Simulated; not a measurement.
# Magnetic state of ReCl6 from several starts

A self-consistent run ends on one state, which hangs on the start. Several orders of ReCl6 are therefore started and their energies compared.

Main program and level: unnamed code; PBEsol with U = 1.2 eV on Re d; plane-wave spin-polarised DFT, collinear, default PAW files, self-consistent single point.

### 1. Starting point

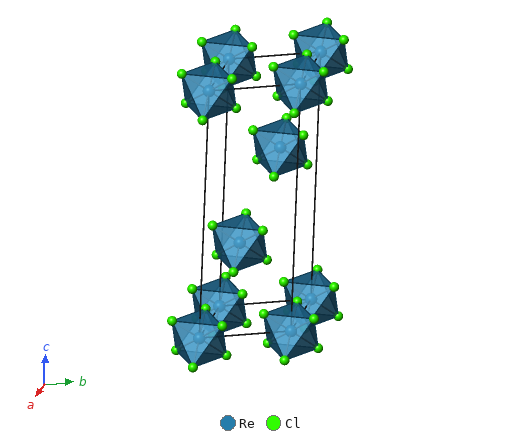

Start, viewed slightly off an axis; rhenium blue, chlorine green. This picture shows the conventional cell, with its axes. Some periodic images of atoms are drawn too.

### 2. Order 1, typed as ferro +

The first start has every moment pointing the same way.

File input.yaml:

```yaml
crystal:
  lattice:
    - [3.0482406539, 1.7599025621, 5.5520544822]
    - [-3.0482406539, 1.7599025621, 5.5520544822]
    - [0.0, -3.5198051242, 5.5520544822]
  atoms:
    - { symbol: Re, position: [0.0, 0.0, 0.0], spin: 2.0 }
    - { symbol: Cl, position: [0.61790708, 0.23108985, 0.91394466] }
    - { symbol: Cl, position: [0.23108985, 0.91394466, 0.61790708] }
    - { symbol: Cl, position: [0.91394466, 0.61790708, 0.23108985] }
    - { symbol: Cl, position: [0.38209292, 0.76891015, 0.08605534] }
    - { symbol: Cl, position: [0.76891015, 0.08605534, 0.38209292] }
    - { symbol: Cl, position: [0.08605534, 0.38209292, 0.76891015] }
magnetization:
  spin_polarized: true
kpoints:
  mp_grid: { grid: [6, 6, 6] }
hamiltonian:
  xc: pbesol
  hubbard:
    sites: [{ species: Re, l: d, u_eff: 1.2 }]
    projectors: ortho-atomic
scf:
  occupations: { method: fermi_dirac, width: 0.1 }
checkpoint:
  write: ground.run
  compress: false
  write_wavefunctions: false
  write_every: 100000
```

The run is started by

```sh
> dft run input.yaml --threads 4 --pin off --max-ram 8192MiB --backend cpu --events-out ev --progress --plain --runs-dir out
```

Numbers of over 12 decimals in the logs are rounded to 6 here.

Log:

```text
Engine: dft, aarch64-unknown-linux-gnu
Pseudopotentials: kind: paw
Pseudopotential: Re, paw, valence charge 15, recommended cutoff 420 eV (normal), Re.paw
Pseudopotential: Cl, paw, valence charge 7, recommended cutoff 420 eV (normal), Cl.paw
Functional definition: PBEsol
  exchange = pbesol_x
  correlation = pbesol_c
Crystal: 7 atoms, lattice volume = 178.708 Å³
Basis set: ecut = 420 eV, 3457 PW (Γ)
Bands: 37, of which v1, the nominal top of the filled ones, is band 29 counted from 1 (28 counted from 0)
Symmetry: 6 space group operations
Space group: R-3 (ITA 148), of the structure as read, at distance tolerance 5.6e-5 Å
Magnetic group: BNS 148.17 (UNI 1247), of the structure as read, at distance tolerance 5.6e-5 Å
k-points: 40 of 216
Non-local potential: Re, projectors of the file, l = 0: 3, l = 1: 2, l = 2: 2, l = 3: 1
Non-local potential: Cl, projectors of the file, l = 0: 2, l = 1: 2, l = 2: 2
PAW form: soft (Blöchl's): semilocal exchange-correlation on the pseudo side does not see the compensation charge
PAW frozen core: Re, regenerated for the run's functional, and the local potential with it (the file was generated under x = pbe(κ = 0.804, μ = 0.219515), c = pbe(β = 0.066725))
PAW frozen core: Cl, regenerated for the run's functional, and the local potential with it (the file was generated under x = pbe(κ = 0.804, μ = 0.219515), c = pbe(β = 0.066725))
PAW one-centre angular grid: Re, 590 points (default); XC on 64 Gauss nodes
PAW one-centre angular grid: Cl, 110 points (default); XC on 64 Gauss nodes
Initial density: superposition of atomic densities (chi_scale 0.1, normalization cell, long waves kept (reshape's long-wave potential 0.04 eV rms))
Starting moments: Σ|m| = 2 μB on 1 of 7 sites
Initial wavefunctions: pseudopotential atomic-orbital guess
Functional: x = pbesol(κ = 0.804, μ = 0.123457), c = pbesol(β = 0.046)
SCF iter   1: F=—  HF=-17105.973082 eV  |F-HF|=—  |Δ(HF+E_count)|=         —  Δρ=3.94e-2 (↑1.98e-2 ↓3.94e-2)  dr2=1.15e1  dr2_m=7.22e-1  M=1.046 μB ∫|m|=1.327 μB  β_m=0.30  ethr=3.10e-3  ⟨swp⟩=7.8  Hψ=13641  notcnv=0  defer=15
preconditioner: auto → Kerker (q_TF=auto, 2.255 Å⁻¹)  [metal: Δε(μ)=0.024 eV  Ē_g=10.452 eV  σ=0.100 eV  W_gap=0.06  n_scr=32 (ndim 8)  ℏωp=19.4 eV  f_vac=0.032  D(μ)=4.26/eV (n_scr^D=26)]
spin=Collinear: Kerker preconditioning applied to the charge; magnetization (m = ρ↑ − ρ↓) channel mixes plain (no charge-response kernel on spin).
SCF iter   2: F=—  HF=-17104.871715 eV  |F-HF|=—  |Δ(HF+E_count)|=    1.10e0  Δρ=2.08e-2 (↑1.65e-2 ↓2.08e-2)  dr2=2.11e0  dr2_m=3.88e-1  M=0.995 μB ∫|m|=1.257 μB  β_m=0.30  ethr=3.10e-3  ⟨swp⟩=3.0  Hψ=5092  notcnv=0  defer=116
SCF iter   3: F=—  HF=-17104.630171 eV  |F-HF|=—  |Δ(HF+E_count)|=   2.42e-1  Δρ=1.34e-2 (↑1.34e-2 ↓1.25e-2)  dr2=5.54e-1  dr2_m=2.06e-1  M=0.995 μB ∫|m|=1.229 μB  β_m=0.30  ethr=3.10e-3  ⟨swp⟩=2.0  Hψ=3108  notcnv=0  defer=116
SCF iter   4: F=—  HF=-17104.520432 eV  |F-HF|=—  |Δ(HF+E_count)|=   1.10e-1  Δρ=9.08e-3 (↑9.08e-3 ↓7.67e-3)  dr2=5.31e-2  dr2_m=1.06e-1  M=0.995 μB ∫|m|=1.219 μB  β_m=0.30  ethr=9.72e-4  ⟨swp⟩=3.0  Hψ=5179  notcnv=0  defer=117
SCF iter   5: F=—  HF=-17104.536458 eV  |F-HF|=—  |Δ(HF+E_count)|=   1.60e-2  Δρ=6.39e-3 (↑5.55e-3 ↓6.39e-3)  dr2=2.72e-2  dr2_m=5.55e-2  M=0.993 μB ∫|m|=1.207 μB  β_m=0.30  ethr=9.32e-5  ⟨swp⟩=2.3  Hψ=4782  notcnv=0  defer=117
SCF iter   6: F=—  HF=-17104.547640 eV  |F-HF|=—  |Δ(HF+E_count)|=   1.12e-2  Δρ=4.53e-3 (↑4.11e-3 ↓4.53e-3)  dr2=4.06e-3  dr2_m=2.97e-2  M=0.992 μB ∫|m|=1.195 μB  β_m=0.30  ethr=4.77e-5  ⟨swp⟩=1.8  Hψ=4112  notcnv=0  defer=117
SCF iter   7: F=—  HF=-17104.555378 eV  |F-HF|=—  |Δ(HF+E_count)|=   7.74e-3  Δρ=3.39e-3 (↑3.39e-3 ↓2.98e-3)  dr2=2.57e-3  dr2_m=1.63e-2  M=0.991 μB ∫|m|=1.185 μB  β_m=0.30  ethr=7.13e-6  ⟨swp⟩=2.4  Hψ=5045  notcnv=0  defer=117
Mixer restart at iter 7: flushing history
spin-set hold released at iteration 7 (site moments contracting): the magnetisation degrees of freedom join the quasi-Newton model from the next iteration; the mixer history was flushed
SCF iter   8: F=—  HF=-17104.558769 eV  |F-HF|=—  |Δ(HF+E_count)|=   3.39e-3  Δρ=2.43e-3 (↑2.43e-3 ↓2.27e-3)  dr2=1.15e-3  dr2_m=8.85e-3  M=0.991 μB ∫|m|=1.177 μB  β_m=0.65  ethr=4.51e-6  ⟨swp⟩=1.0  Hψ=2843  notcnv=0  defer=117
SCF iter   9: F=—  HF=-17104.563649 eV  |F-HF|=—  |Δ(HF+E_count)|=   4.88e-3  Δρ=4.42e-4 (↑4.42e-4 ↓1.47e-4)  dr2=6.17e-4  dr2_m=1.18e-4  M=0.987 μB ∫|m|=1.152 μB  β_m=0.63  ethr=2.01e-6  ⟨swp⟩=2.0  Hψ=4868  notcnv=0  defer=117
[...]
iter 14 did not close the SCF: its close was put off for a magnetic moment that had not settled (scf_convergence_deferred on its scf_iter line)
SCF iter  14: F=-17104.563942 eV  HF=-17104.563942 eV  |F-HF|=5.71e-9  |Δ(HF+E_count)|=   2.29e-7  Δρ=1.40e-6 (↑1.40e-6 ↓1.07e-6)  dr2=2.06e-8  dr2_m=1.00e-9  M=0.985 μB ∫|m|=1.139 μB  β_m=0.99  ethr=1.75e-10  ⟨swp⟩=3.0  Hψ=6357  notcnv=0
SCF iter  15: F=-17104.563942 eV  HF=-17104.563942 eV  |F-HF|=2.23e-9  |Δ(HF+E_count)|=   1.04e-8  Δρ=5.82e-7 (↑5.82e-7 ↓4.68e-7)  dr2=2.53e-9  dr2_m=2.25e-10  M=0.985 μB ∫|m|=1.139 μB  ethr=3.62e-11  ⟨swp⟩=1.0  Hψ=7820  notcnv=0
SCF 1 converged in 15 iterations: F = -17104.563942 eV  dr2 = 2.53e-9
  greatest PAW one-centre occupation: 1.000 electrons in one spin orbital (limit 2), on the Re atom at site 0 (counted from 0), in its partial waves of l = 0
Symmetry: 2 space group operations
k-points: 112 of 216
Initial density: read from a saved state, or passed on in memory by an earlier SCF of this step, an earlier step, the calling program or the single point that the run made first
Starting moments: Σ|m| = 2 μB on 1 of 7 sites; this step starts from the density that it was given
SCF iter   1: F=—  HF=-17104.063735 eV  |F-HF|=—  |Δ(HF+E_count)|=         —  Δρ=8.27e-3 (↑8.27e-3 ↓3.00e-3)  dr2=5.15e-2  dr2_m=4.90e-2  M=0.925 μB ∫|m|=1.075 μB  ethr=1.75e-6  ⟨swp⟩=1.0  Hψ=62913  notcnv=0
preconditioner: auto → Kerker (q_TF=auto, 2.255 Å⁻¹)  [metal: Δε(μ)=0.003 eV  Ē_g=10.634 eV  σ=0.100 eV  W_gap=0.01  n_scr=32 (ndim 8)  ℏωp=19.4 eV  f_vac=0.042  D(μ)=3.35/eV (n_scr^D=14)]
spin=Collinear: Kerker preconditioning applied to the charge; magnetization (m = ρ↑ − ρ↓) channel mixes plain (no charge-response kernel on spin).
SCF iter   2: F=—  HF=-17104.560424 eV  |F-HF|=—  |Δ(HF+E_count)|=         —  Δρ=1.11e-3 (↑7.74e-4 ↓1.11e-3)  dr2=5.01e-3  dr2_m=9.85e-4  M=0.977 μB ∫|m|=1.111 μB  ethr=1.75e-6  ⟨swp⟩=1.0  Hψ=35901  notcnv=0
SCF iter   3: F=—  HF=-17104.563970 eV  |F-HF|=—  |Δ(HF+E_count)|=   3.55e-3  Δρ=1.43e-4 (↑1.43e-4 ↓8.86e-5)  dr2=2.12e-4  dr2_m=4.19e-6  M=0.986 μB ∫|m|=1.141 μB  ethr=1.75e-6  ⟨swp⟩=1.0  Hψ=21421  notcnv=0
SCF iter   4: F=—  HF=-17104.563942 eV  |F-HF|=—  |Δ(HF+E_count)|=   2.78e-5  Δρ=3.56e-5 (↑3.56e-5 ↓2.67e-5)  dr2=6.41e-6  dr2_m=7.74e-7  M=0.985 μB ∫|m|=1.140 μB  ethr=3.72e-7  ⟨swp⟩=1.0  Hψ=17472  notcnv=0
SCF iter   5: F=—  HF=-17104.563942 eV  |F-HF|=—  |Δ(HF+E_count)|=   1.56e-7  Δρ=2.98e-6 (↑2.98e-6 ↓2.77e-6)  dr2=4.56e-8  dr2_m=5.96e-9  M=0.985 μB ∫|m|=1.139 μB  ethr=1.75e-10  ⟨swp⟩=2.2  Hψ=24496  notcnv=0
SCF iter   6: F=-17104.563942 eV  HF=-17104.563942 eV  |F-HF|=1.45e-9  |Δ(HF+E_count)|=   1.42e-8  Δρ=4.82e-7 (↑4.07e-7 ↓4.82e-7)  dr2=1.80e-9  dr2_m=3.79e-11  M=0.985 μB ∫|m|=1.139 μB  ethr=8.01e-11  ⟨swp⟩=1.0  Hψ=22993  notcnv=0
SCF iter   7: F=-17104.563942 eV  HF=-17104.563942 eV  |F-HF|=1.43e-9  |Δ(HF+E_count)|=  7.28e-12  Δρ=4.79e-7 (↑4.06e-7 ↓4.79e-7)  dr2=1.78e-9  dr2_m=3.90e-11  M=0.985 μB ∫|m|=1.139 μB  ethr=3.15e-12  ⟨swp⟩=1.0  Hψ=28905  notcnv=0
SCF 2 converged in 7 iterations: F = -17104.563942 eV  dr2 = 1.78e-9
an SCF from another whole filling of 1 corrected shell (3 electrons), with 4 of the crystal's symmetry operations given up (112 k-points in place of 40), reached no lower state that the run goes on to. This is no proof of a minimum. Whole fillings of corrected shells: 1 of 1 tried, 0 with no close
SCF converged after 15 iterations
Magnetization: 0.9853 μB (28.9927 up, 28.0073 down)
Absolute magnetization: 1.1365 μB (∫|ρ↑−ρ↓|, with the PAW one-centre terms)
Spin contamination: 0.0301 ħ² per cell (⟨S²⟩ above its minimum at these occupations)
Per-site moments (μB) at R_I (Å): [(0.628491, 0.943111), (0.00689593, 0.943111), (0.00689593, 0.943111), (0.00689593, 0.943111), (0.00689593, 0.943111), (0.00689593, 0.943111), (0.00689593, 0.943111)]
Free energy (F): -17104.563942 eV
Harris-Foulkes:  -17104.563942 eV  (|F-HF|=2.23e-9)
Internal energy: -17104.440560 eV  (E = F + TS)
E sigma→0 (E₀):  -17104.502251 eV
Entropy (-TS):   -0.123383 eV (-17.626 meV/atom)
Fermi energy:    3.245443 eV
--- Per-component energies (eV) ---
  E_band       = -521.884162
  E_kinetic    = 1494.381148
  E_local      = -3890.456370  (includes V_loc(G=0)·N_el)
  E_nonlocal   = 224.027667
  E_hartree    = 1399.641634
  E_xc         = -1029.435024
  E_vxc        = -1022.018604  (∫ρ·V_xc dr)
  E_hubbard    = 1.426720  (on-site DFT+U / exact-exchange correction)
  E_vhub       = -0.302559  (the Hubbard potential's part of the band-sum identity)
  E_paw        = -12379.684997  (= ΣΔE_a)
  E_vpaw       = -126.800910  (= ΣTr[D̂ρ^β])
  E_aug_tail   = 0.000491  (compensation charges beyond the density's cutoff)
  E_ewald      = -2925.045684
  E_core_change = 0.703854  (= ΣΔE_core)
  E_smearing   = -0.123383  (= −TS)
  E_closure    = 0.000000  (closes the sum)
  Σ components = -17104.563942   (vs F -17104.563942, Δ=0.00e0)
Occupation matrices written to <dir>
```

It took 2.4 min on 4 threads of Arm Neoverse V1, shared host; peak memory 3.1 GiB.

Reading the cycles: dr2 is the Hartree energy of the density residual (eV), the measure of convergence; HF is the Harris–Foulkes estimate of the energy, which meets the free energy F at convergence.

Site moment by atom:

| atom | site moment (μB) |
| --- | --- |
| Re1 | 0.628 |
| Cl2 | 0.007 |
| Cl3 | 0.007 |
| Cl4 | 0.007 |
| Cl5 | 0.007 |
| Cl6 | 0.007 |
| Cl7 | 0.007 |

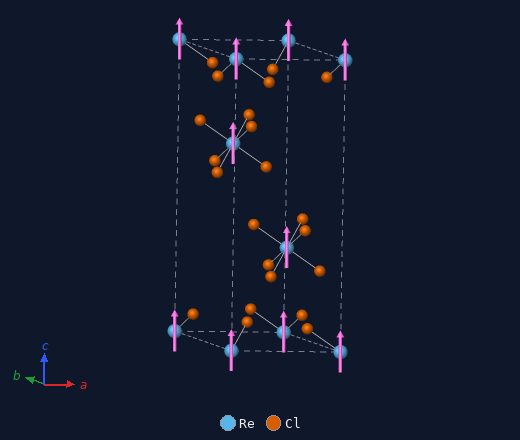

Site moment as arrows, the longest 0.628 μB. Up and down stand for the sign. Arrows give size and sign along the axis of quantisation, drawn up and down the page. Some periodic images of atoms are drawn too.

The run ends ferromagnetic, with moments up to 0.628 μB.

### 3. Order 2, typed as antiferro q=(0,0,1/2) +−

Wavevectors q are in fractions of the reciprocal vectors of the first cell as typed.

Opposed moments come next; the k mesh has the same density, so that energies compare.

To compare like with like, the orbital state of the lowest run so far is carried over.

This order needs a doubled cell of 14 atoms.

File input.yaml:

```yaml
crystal:
  lattice:
    - [3.0482406539, 1.7599025621, 5.5520544822]
    - [-3.0482406539, 1.7599025621, 5.5520544822]
    - [0.0, -7.0396102484, 11.1041089644]
  atoms:
    - { symbol: Re, position: [0.0, 0.0, 0.0], spin: 2.0 }
    - { symbol: Re, position: [0.0, 0.0, 0.5], spin: -2.0 }
    - { symbol: Cl, position: [0.61790708, 0.23108985, 0.45697233] }
    - { symbol: Cl, position: [0.61790708, 0.23108985, 0.95697233] }
    - { symbol: Cl, position: [0.23108985, 0.91394466, 0.30895354] }
    - { symbol: Cl, position: [0.23108985, 0.91394466, 0.80895354] }
    - { symbol: Cl, position: [0.91394466, 0.61790708, 0.115544925] }
    - { symbol: Cl, position: [0.91394466, 0.61790708, 0.615544925] }
    - { symbol: Cl, position: [0.38209292, 0.76891015, 0.04302767] }
    - { symbol: Cl, position: [0.38209292, 0.76891015, 0.54302767] }
    - { symbol: Cl, position: [0.76891015, 0.08605534, 0.19104646] }
    - { symbol: Cl, position: [0.76891015, 0.08605534, 0.69104646] }
    - { symbol: Cl, position: [0.08605534, 0.38209292, 0.384455075] }
    - { symbol: Cl, position: [0.08605534, 0.38209292, 0.884455075] }
magnetization:
  spin_polarized: true
kpoints:
  mp_grid: { grid: [6, 6, 3] }
hamiltonian:
  xc: pbesol
  hubbard:
    occupation_matrices:
      a0_more:
        matrix:
          - [0.6938, 0.0, 0.0, 0.0, 0.0]
          - [0.0, 0.5631, 0.0, 0.0788, -0.0015]
          - [0.0, 0.0, 0.5631, -0.0015, -0.0788]
          - [0.0, 0.0788, -0.0015, 0.618, 0.0]
          - [0.0, -0.0015, -0.0788, 0.0, 0.618]
      a0_less:
        matrix:
          - [0.41, 0.0, 0.0, 0.0, 0.0]
          - [0.0, 0.4602, 0.0, -0.0341, 0.002]
          - [0.0, 0.0, 0.4602, 0.002, 0.0341]
          - [0.0, -0.0341, 0.002, 0.4368, 0.0]
          - [0.0, 0.002, 0.0341, 0.0, 0.4368]
    sites:
      - { site: 0, l: d, u_eff: 1.2, starting_ns: [{ spin: up, occupation_matrix: a0_more }, { spin: down, occupation_matrix: a0_less }] }
      - { site: 1, l: d, u_eff: 1.2, starting_ns: [{ spin: up, occupation_matrix: a0_less }, { spin: down, occupation_matrix: a0_more }] }
    projectors: ortho-atomic
scf:
  occupations: { method: fermi_dirac, width: 0.1 }
  lower_state_search: "off"
checkpoint:
  write: ground.run
  compress: false
  write_wavefunctions: false
  write_every: 100000
```

Log:

```text
[...]
Crystal: 14 atoms, lattice volume = 357.415 Å³
Basis set: ecut = 420 eV, 6935 PW (Γ)
Bands: 73, of which v1, the nominal top of the filled ones, is band 57 counted from 1 (56 counted from 0)
[... 1 set-up line as in the run before ...]
[...]
k-points: 56 of 108
[...]
Starting moments: Σ|m| = 4 μB on 2 of 14 sites
Starting magnetic order: antiferromagnet; a translation exchanges its spin sublattices: spin-degenerate at every k-point
[...]
SCF iter   1: F=—  HF=-34212.181840 eV  |F-HF|=—  |Δ(HF+E_count)|=         —  Δρ=3.26e-2 (↑3.26e-2 ↓3.26e-2)  dr2=2.46e1  dr2_m=1.65e0  M=0.000 μB ∫|m|=2.372 μB  β_m=0.30  ethr=3.10e-3  ⟨swp⟩=7.3  Hψ=16716  notcnv=0  defer=201
[...]
SCF iter  16: F=-34209.084172 eV  HF=-34209.084172 eV  |F-HF|=1.89e-10  |Δ(HF+E_count)|=   4.63e-9  Δρ=2.53e-7 (↑2.53e-7 ↓2.53e-7)  dr2=1.72e-9  dr2_m=7.12e-11  M=0.000 μB ∫|m|=2.013 μB  ethr=1.08e-11  ⟨swp⟩=1.0  Hψ=11198  notcnv=0
SCF 1 converged in 16 iterations: F = -34209.084172 eV  dr2 = 1.72e-9
[...]
SCF converged after 16 iterations
Magnetization: 0.0000 μB (57.0000 up, 57.0000 down)
Absolute magnetization: 2.0101 μB (∫|ρ↑−ρ↓|, with the PAW one-centre terms)
[...]
Per-site moments (μB) at R_I (Å): [(0.550792, 0.943111), (-0.550792, 0.943111), (-0.0052317, 0.943111), (0.0052317, 0.943111), (-0.016150, 0.943111), (0.016150, 0.943111), (0.013247, 0.943111), (-0.013247, 0.943111), (0.0052317, 0.943111), (-0.0052317, 0.943111), (0.016150, 0.943111), (-0.016150, 0.943111), (-0.013247, 0.943111), (0.013247, 0.943111)]
Free energy (F): -34209.084172 eV
[...]
Internal energy: -34208.783023 eV  (E = F + TS)
E sigma→0 (E₀):  -34208.933597 eV
Entropy (-TS):   -0.301149 eV (-21.511 meV/atom)
Fermi energy:    3.271967 eV
[...]
--- Specified on-site occupations, and those of the state reported ---
  electrons in the specified blocks: 10.5200 specified, 10.5290 found
  site 1 (l=d) ↓: largest change of an orbital's occupation 0.0353; electrons 3.0560 specified, 3.0044 found; spectral distance 0.0333
  site 0 (l=d) ↑: largest change of an orbital's occupation 0.0353; electrons 3.0560 specified, 3.0044 found; spectral distance 0.0333
[...]
Occupation matrices written to <dir>
```

Run time: 35 s. Hardware: 4 threads; peak memory 2.5 GiB; 2.3 min of CPU time.

Site moment by atom:

| atom | site moment (μB) |
| --- | --- |
| Re1 | 0.551 |
| Re2 | -0.551 |
| Cl3 | -0.005 |
| Cl4 | 0.005 |
| Cl5 | -0.016 |
| Cl6 | 0.016 |
| Cl7 | 0.013 |
| Cl8 | -0.013 |
| Cl9 | 0.005 |
| Cl10 | -0.005 |
| Cl11 | 0.016 |
| Cl12 | -0.016 |
| Cl13 | -0.013 |
| Cl14 | 0.013 |

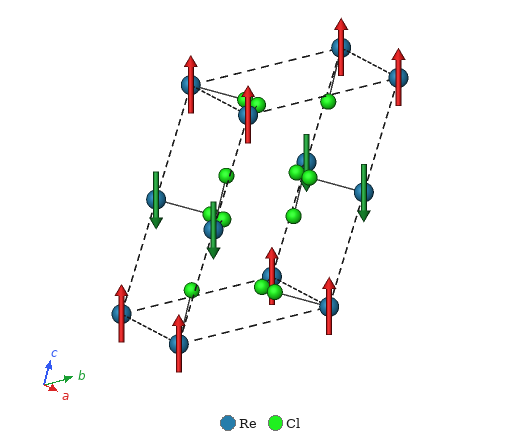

Site moment as arrows, the longest 0.551 μB. Up and down stand for the sign. Arrows give size and sign along the axis of quantisation, drawn up and down the page. The two directions have two colours. Bonds to atoms that aren't drawn are left out. Some periodic images of atoms are drawn too.

The run ends antiferromagnetic, with moments up to 0.551 μB, 3.12 meV an atom above the first run in free energy.

### 4. The states side by side

Lowest of the starts tried; no proof of the ground state. Ranking, by row:

| typed order | final state | order kept | energy over the lowest (meV an atom) | energy (meV a magnetic atom) | largest moment (μB) | net moment (μB a cell) | atoms |
| --- | --- | --- | --- | --- | --- | --- | --- |
| ferro + | ferromagnetic | yes | 0 | 0 | 0.628 | 0.985 | 7 |
| antiferro q=(0,0,1/2) +- | antiferromagnetic | yes | 3.122 | 21.86 | 0.551 | 0 | 14 |

### 5. Results

| Quantity | Value |
| --- | --- |
| lowest state found | ferromagnetic (typed ferro +) |
| largest site moment in that state | 0.628 μB |
| net moment a cell in that state | 0.99 μB |
| next state | antiferromagnetic, 21.9 meV a magnetic atom higher |

In words: Of the runs that finished, the ferromagnetic state from the start «ferro +» lies lowest, with moments up to 0.628 μB, 22 meV a magnetic atom below the next, an antiferromagnetic state. These are free energies at a smearing of 0.1 eV; extrapolated to zero width the step to the next state is 35.5 meV a magnetic atom.

What this leaves open: Only free energies at a smearing of 0.1 eV are compared; with states at the Fermi level the differences shift at zero width. Only 2 distinct end states were reached, which is no proof of the ground state: further patterns and wavevectors are not in the ranking. The cell is a computed entry of a database, at its computed volume; whether it is the phase that this substance takes at low temperature was not checked, so the results belong to this structure alone. The self-consistent state leaves out spin–orbit coupling, though moments sit on 4d or 5d atoms.

[Logs and program files are shortened in this print: banners, set-up blocks, solver, clock and traceback lines can be left out without a mark of their own.]

[Logs are printed without paths, hosts, clocks, repeated set-up lines and the standing remarks that a program may print on its own settings, such as how far it seeks lower states.]

[Hosts, paths, dates, database ids (printed as entryN), source tags and the programs' standing remarks are cut or masked in the printed files.]

[Where a cell is said to come from a database of computed structures, the database is the Materials Project.]
